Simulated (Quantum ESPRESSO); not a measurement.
# Atoms in MnCuO₂

Crednerite (MnCuO₂) (space group C2/m, No. 12), a = 5.582 Å, b = 2.896 Å, c = 5.886 Å and β = 103.4°. The picture shows the structure after relaxing cell and atoms with vdW-DF2 in Quantum ESPRESSO.

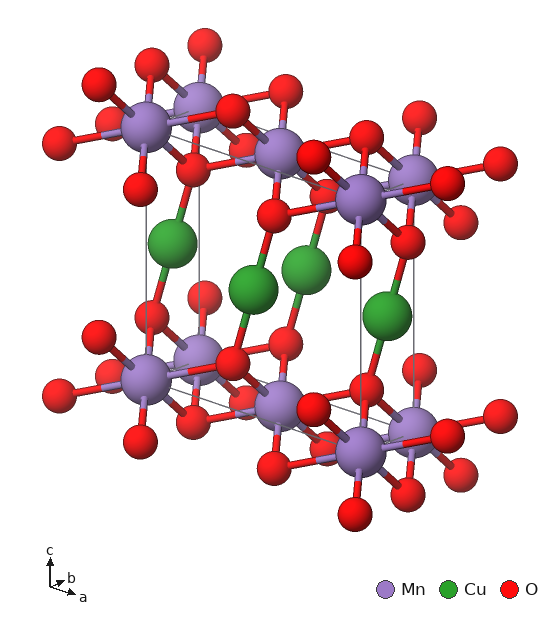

Thin lines mark the conventional cell. Atoms beyond the cell are drawn where they complete the neighbours of those inside.

Around each Mn lie six O, at the corners of a distorted octahedron, four at 1.94 Å and two at 2.26 Å. Around each Cu lie two O, in a straight line, 1.84 Å away. The MnO₆ octahedra share edges with one another. Each O is bound to one Cu and three Mn. Taken together, the bonds run through the whole crystal in three dimensions.

With 2 formula units in a cell of 92.6 Å³ the density is 5.40 g/cm³.

Run time: 13 min on 4 MPI ranks of Arm Neoverse V1, shared host (Quantum ESPRESSO's pw.x, cell relaxation, rev-vdW-DF2, spin-polarised, MnCuO2, 4 atoms, k-mesh 8×8×4, cutoff 612.3 eV).

[This study's Quantum ESPRESSO runs used version 7.5.]
